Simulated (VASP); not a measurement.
# Electronic density of states of Gd by spin

Gadolinium (Gd) in the hexagonal space group P6₃/mmc, a = 3.503 Å and c = 5.598 Å. An LDA+U calculation with U = 5 eV on Gd f in VASP (11 × 11 × 6 k-points). The cell was relaxed with LDA+U. Zero is the Fermi level. The minority spin is drawn downwards.

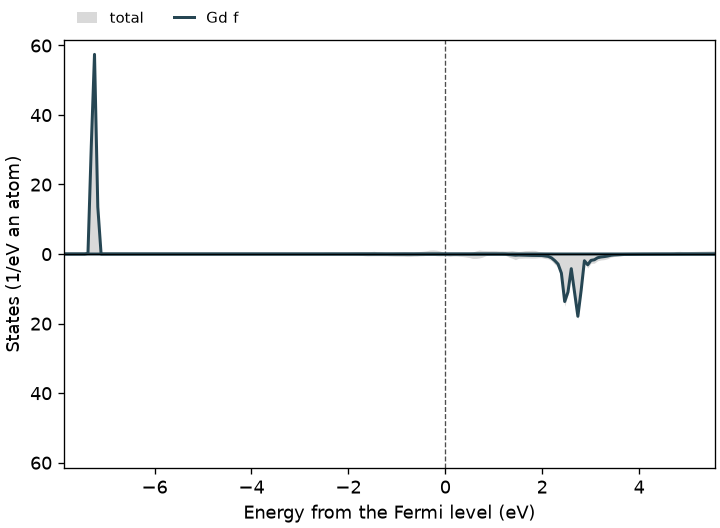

The two spins differ by 7.69 electrons an atom: a spin moment of 7.69 μB. At the Fermi level the majority spin has 0.46 and the minority spin 0.54 states per eV and atom. Centres of the Gd f states: −7.2 eV for the majority spin and 2.6 eV for the minority spin, so exchange and U together split them by 9.8 eV. Of the few simple magnetic orders tried, parallel moments have the lowest energy. The curves by orbital count only what lies inside spheres round the atoms.

Cost of the run (VASP, SCF and DOS, LDA+U, spin-polarised, Gd, 2 atoms, k-mesh 11×11×6, cutoff 450 eV): 31 s of wall time on 4 MPI ranks of Intel Xeon 6975P-C (Granite Rapids), shared host.
